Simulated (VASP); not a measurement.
# How biaxial strain in the (111) plane changes BAs (F-43m), part 2 of 2

Wanted: the response of BAs to biaxial strain in the (111) plane, as a table, with a fit that predicts a row left out.

VASP 6.6.1, plane waves and PAW; the level of theory is named at each step.

So far: The starting structure; Relax the crystal, LDA; Strain along the normal, LDA; Band edges, TB-mBJ with spin-orbit coupling; Band edges, r2SCAN with spin-orbit coupling.

### 5. Band edges, r2SCAN with spin-orbit coupling (continued)

Level of this step: r2SCAN, spin-orbit coupling; plane waves and PAW (B, As); invented cell (VASP).

Parts of OUTCAR (step 5):

```text
  Total       -0.2488645     -0.2488645     -0.2488645      0.4307659      0.4307659      0.4307659
  in kB      -14.4419899    -14.4419899    -14.4419899     24.9980114     24.9980114     24.9980114
  external PRESSURE =     -14.4419899 kB  Pullay stress =       0.0000000 kB

 POSITION                                       TOTAL-FORCE (eV/Angst)
 -----------------------------------------------------------------------------------
      4.71620      4.71620      4.71620         0.008019      0.008019      0.008019
      1.18343      1.18343      1.18343        -0.008019     -0.008019     -0.008019
 -----------------------------------------------------------------------------------
    total drift:                                0.000171      0.000171      0.000171

  FREE ENERGIE OF THE ION-ELECTRON SYSTEM (eV)
  ---------------------------------------------------
  free  energy   TOTEN  =      -170.3868666414 eV

  energy  without entropy=     -170.3868666414  energy(sigma->0) =     -170.38686664

[... 2 parts as in an earlier step ...]

[... 1 further part left out ...]
[key lines of the parts left out:]
E-fermi :   6.4571
```

This run gave:

- energy(sigma→0) of the program: -170.3869 eV
- stress, compression positive: 3.56 along [111], -3.94 across it (mean), GPa

The run ends at a pressure of -1.44 GPa, with forces up to 0.014 eV/Å.

### 6. All members

Runs beyond LDA use the data sets made with LDA; this shifts their levels slightly, and their total energies have another zero (at TB-mBJ, which has no energy functional, they mean nothing).

The other members went through these steps as far as the tables show, with the same cutoff and, step by step, the same mesh; 40 runs are not shown. The session took 2.6 core hours (wall time by ranks) on a shared machine.

```csv
in-plane strain (%),strain along the normal (%),"in-plane stress, tension positive (GPa)",energy above the unstrained row (meV/atom),"gap on the mesh, LDA (eV)"
-2.000,0.525,-8.448,13.622,0.988
-1.500,0.389,-6.205,7.592,1.044
-1.000,0.257,-4.047,3.353,1.079
-0.500,0.128,-1.980,0.842,1.109
0,0.000,-0.001,0.000,1.136
0.500,-0.124,1.892,0.771,1.108
1.000,-0.245,3.702,3.094,1.082
1.500,-0.364,5.430,6.907,1.057
2.000,-0.478,7.078,12.161,1.034
```

Slopes at zero strain, from cubics through all rows: strain ratio -0.252, stress over strain 387 GPa.

Band edges at TB-mBJ with spin-orbit coupling, counted from the valence-band top at Γ, spin-orbit pairs averaged, with one row partly withheld:

```csv
in-plane strain (%),gap (eV),conduction band at Γ (eV),Δ or X valley along z (eV),Δ or X valley along x (eV),L valley along [111] (eV),L valley along [-111] (eV),second valence level below the top (eV),third valence level below the top (eV)
-2.000,1.502,3.372,1.499,1.499,3.778,3.283,0.099,0.381
-1.500,1.557,3.465,1.549,1.549,3.660,3.296,0.085,0.315
-1.000,1.599,3.543,1.593,1.593,?,3.304,0.064,0.264
-0.500,1.636,3.598,1.632,1.632,3.425,3.308,0.036,0.228
0,1.669,3.622,1.665,1.665,3.309,3.309,0.000,0.205
0.500,1.658,3.583,1.655,1.655,3.155,3.267,0.039,0.229
1.000,1.643,3.533,1.639,1.639,3.001,3.223,0.078,0.259
1.500,1.626,3.479,1.621,1.621,2.850,3.177,0.116,0.291
2.000,1.608,3.424,1.602,1.602,2.704,3.131,0.151,0.321
```

Band edges at r2SCAN with spin-orbit coupling, counted from the valence-band top at Γ, spin-orbit pairs averaged:

```csv
in-plane strain (%),gap (eV),conduction band at Γ (eV),Δ or X valley along z (eV),Δ or X valley along x (eV),L valley along [111] (eV),L valley along [-111] (eV),second valence level below the top (eV),third valence level below the top (eV)
-2.000,1.130,3.009,1.125,1.125,3.544,3.021,0.101,0.388
-1.500,1.182,3.105,1.175,1.175,3.414,3.030,0.087,0.322
-1.000,1.222,3.186,1.217,1.217,3.285,3.034,0.065,0.273
-0.500,1.257,3.242,1.254,1.254,3.157,3.034,0.036,0.238
0,1.288,3.267,1.284,1.284,3.030,3.030,0.000,0.215
0.500,1.274,3.228,1.271,1.271,2.866,2.985,0.039,0.239
1.000,1.257,3.178,1.253,1.253,2.703,2.936,0.078,0.268
1.500,1.237,3.123,1.233,1.233,2.544,2.886,0.115,0.299
2.000,1.216,3.068,1.211,1.211,2.389,2.836,0.149,0.329
```

### 7. A fit to the known rows

The quantity to fit is the splitting of the L valleys ([111] less [-111]) at TB-mBJ with spin-orbit coupling: 0.495, 0.364, 0.117, 0.000, -0.113, -0.222, -0.327, -0.428 eV in the rows shown.

Fitting a parabola to the 8 known rows (d: strain along the axis less the strain across it, in %) gives E = 0.004671 d² + 0.1841 d + 1.04e-5 in eV; the residuals are 2.3e-4 eV r.m.s.

For the withheld row, d = 1.257, the fit gives 0.2389 eV.

### 8. Prediction against calculation

The calculation gives 0.2386 eV, so the prediction is 0.0003 eV too high.

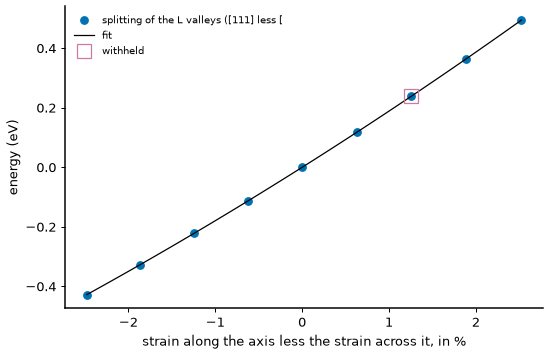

The rows, the fit and the withheld row.

The splitting is Ξu times 8/9 of d, with d as a fraction, so the linear term gives Ξu = 20.7 eV.

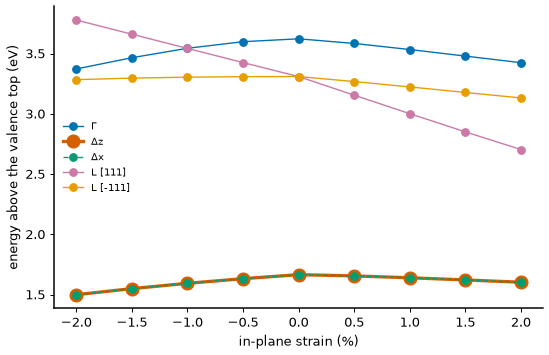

Conduction valleys at TB-mBJ with spin-orbit coupling.

### 9. Outcome

| Item | Value |
| --- | --- |
| ratio of normal to in-plane strain | -0.252 |
| biaxial modulus | 387 GPa |
| gap of the unstrained cell, TB-mBJ with spin-orbit coupling | 1.67 eV |
| gap of the unstrained cell, r2SCAN with spin-orbit coupling | 1.29 eV |
| shear deformation potential Ξu of the L valleys | 20.7 eV |
| error of the predicted row | 0.3 meV |

What this shows: As a check, the curvature of the energy gives 387 GPa for the same modulus (energy per volume = M × strain²), 0 % from the slope of the stress. At TB-mBJ with spin-orbit coupling the lowest conduction valley is Δ or X throughout, and the gap runs between 1.50 and 1.67 eV. At r2SCAN with spin-orbit coupling the lowest conduction valley is Δ or X throughout, and the gap runs between 1.13 and 1.29 eV. Hole masses are left out throughout, since the top bands are degenerate or cross in many series; of conduction masses, those of the Γ, L and (for Si and Ge under (001) strain) Δ valleys are kept where they change by under an eighth between rows. A measured gap of unstrained BAs is 4.12 eV (arxiv:1911.04914, direct gap from square of absorption coefficient, average of two samples, 300 K); the static gaps here belong to the lattice relaxed at LDA. TB-mBJ is a potential fitted for gaps; it has no energy functional, so its total energies and forces mean nothing, and its bands tend to come out too narrow. r2SCAN opens gaps somewhat over GGA but leaves them below measured values as a rule. Δ or X levels are the lowest on their line, refined by a parabola unless they lie at X; the gap is read from all points sampled and can differ from the lowest valley by some meV, or by tens of meV where strain moves the valence top off Γ. Temperature, zero-point motion and excitons are left out.

Measured cost of this study's runs, whether or not they are used above (VASP, BAs, 2 atoms, cutoff 480 eV), on shared hosts:

| run | level | k-mesh | hardware | runs | wall time |
| --- | --- | --- | --- | --- | --- |
| cell relaxation | LDA | 11×11×11 | 8 MPI ranks of Intel Xeon Platinum 8175M at 2.50GHz (Skylake/Cascade Lake) | 2 | 3.6 to 7 s each |
| relaxation of atoms | LDA | 11×11×11 | 2 MPI ranks of Intel Xeon Platinum 8175M at 2.50GHz (Skylake/Cascade Lake) | 24 | 5.2 to 23 s each |
| SCF and bands | TB-mBJ, spin-orbit | 9×9×9 | 2 MPI ranks of Intel Xeon Platinum 8175M at 2.50GHz (Skylake/Cascade Lake) | 9 | 97 s to 4.3 min each |
| SCF and bands | r2SCAN, spin-orbit | 9×9×9 | 2 MPI ranks of Intel Xeon Platinum 8175M at 2.50GHz (Skylake/Cascade Lake) | 9 | 2 to 4.8 min each |

[Lines on the potential files, build, host, timing and source positions are cut from VASP's logs without a mark.]

[Logs are printed without paths, hosts, clocks, repeated set-up lines and the standing remarks that a program may print on its own settings, such as how far it seeks lower states.]

[Hosts, paths, dates, database ids (printed as entryN), source tags and the programs' standing remarks are cut or masked in the printed files.]

[In band tables of VASP the shares of atoms and orbitals are scaled to a sum of 1 inside the atoms' spheres.]
